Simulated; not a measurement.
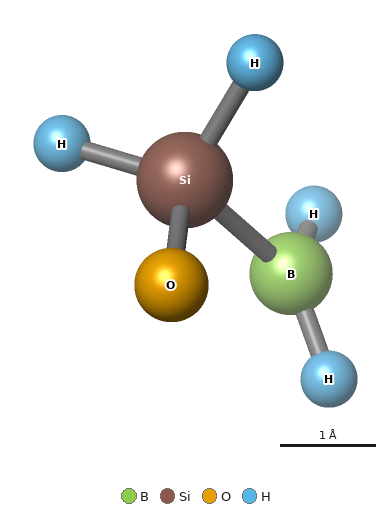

**Figure 1.** The input geometry (ball-and-stick view, seen at a tilt).

Run report: BSiH4O, single-point calculation

- system: BSiH4O, multiplicity 2, SMILES B[SiH2][O]
- method: UKS PBE-D4/def2-TZVPP

The geometry is a minimum found at another level. The geometry comes from this level: PBE0-D4/def2-TZVP.

## The input
```yaml
crystal:
  periodic: [false, false, false]
  atoms:
    - {symbol: B, position_ang: [-0.960476, 0.219314, -0.648851]}
    - {symbol: Si, position_ang: [0.700072, -0.153089, 0.472000]}
    - {symbol: O, position_ang: [0.633659, -1.767724, 0.680136]}
    - {symbol: H, position_ang: [-1.721579, -0.620630, -1.007558]}
    - {symbol: H, position_ang: [-1.130570, 1.368770, -0.934372]}
    - {symbol: H, position_ang: [0.589389, 0.634444, 1.735243]}
    - {symbol: H, position_ang: [1.889506, 0.318934, -0.296599]}
basis:
  gaussian: {orbitals: def2-TZVPP}
magnetization: {spin_polarized: true, initial_magnetization: 1}
hamiltonian: {xc: pbe, dispersion: d4}
```

Hardware: 2 threads of Arm Neoverse V2, 23 GiB of memory available, shared host.

Command:
```bash
dft run in.yaml --threads 2 --pin off --events-out ev --progress --plain --max-ram 4352MiB
```

## The program's output
```
Functional definition: PBE
  name "PBE"
  cite "Perdew, Burke & Ernzerhof, Phys. Rev. Lett. 77, 3865 (1996) doi:10.1103/PhysRevLett.77.3865"
  parent pbe
  parameter kappa = 0.804
  parameter beta = 0.06672455060314922
  exchange = pbe_x(kappa = kappa, mu = beta*pi^2/3)
  correlation = pbe_c(beta = beta)
844 factors; their error is unknown
mean field evaluation 1: about -10649.3496 eV, gradient 4.6e1 eV
mean field evaluation 2: about -10478.8904 eV, gradient 1.4e2 eV
mean field evaluation 4: about -10645.6868 eV, gradient 4.3e1 eV
mean field evaluation 8: about -10657.4427 eV, gradient 5.5e-1 eV
mean field evaluation 16: about -10657.4191 eV, gradient 3.7e-4 eV
mean field evaluation 32: about -10657.3922 eV, gradient 2.4e0 eV
mean field -10657.41906659 eV, -391.6529268392 hartree, gradient 7.8e-6 eV, S^2 0.754021; 3 other end points of the search recorded, 0 dependent functions left out
reference -10657.41910845 eV, -391.6529283776 hartree; 16, 15 occupied and 144, 145 virtual orbitals, 844 factors
Total energy: -10657.52054578 eV, -391.6566561305 hartree
```

## Key numbers

| quantity | value |
| --- | --- |
| outcome | converged |
| total energy | −10657.5205 eV |
| mean-field energy | −10657.4191 eV |
| dispersion energy | −0.1014 eV |
| ⟨S²⟩ | 0.754 |
| SCF solution under orbital rotations | stable |
| wall time | 3.9 s (CPU time 7.4 s) |
| peak memory | 0.28 GiB |
